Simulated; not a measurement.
# AlN: the gap under uniform expansion and compression

AlN (space group P6₃/mmc, No. 194), with a = 3.280 Å and c = 4.112 Å. The volume was set and the cell shape and atoms relaxed; bands by Quantum ESPRESSO with LDA. The gap is that between the band edges, searched over the whole zone.

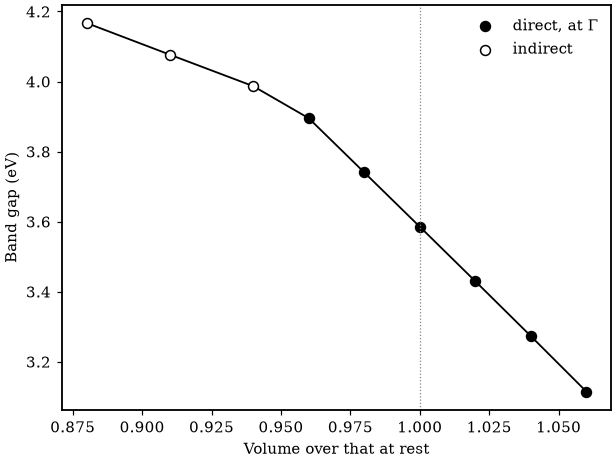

Around the cell at rest the gap narrows as the crystal expands: dE_g/d(ln V) is −7.8 eV, or 35 meV/GPa. Between V/V₀ = 0.94 and 0.96 the gap changes from indirect to direct, because the valleys move at different rates. The gap itself is probably too small, as LDA gaps mostly are. AlN normally takes another structure (P6₃mc).

Unless a measurement is named, the values are calculated.

Wall times in the study that this comes from, which may hold more runs than are used here (Quantum ESPRESSO's pw.x, LDA, AlN, 4 atoms, cutoff 45 Ry), all on 4 MPI ranks of Arm Neoverse V1, shared host:

| run | k-mesh | dense mesh | runs | wall time |
| --- | --- | --- | --- | --- |
| SCF | 6×6×4 | – | 2 | 2.9 to 3.7 s each |
| cell relaxation | 6×6×4 | – | 10 | 6.1 to 16 s each |
| states at fixed density | 18×18×10 | 18×18×10 | 9 | 9.5 to 14 s each |
| bands at fixed density | – | – | 18 | 3.7 to 9.4 s each |

Each time is that of one step. Some steps read the files of earlier runs, which need not all be listed here.

[This study's Quantum ESPRESSO runs used version 7.5.]
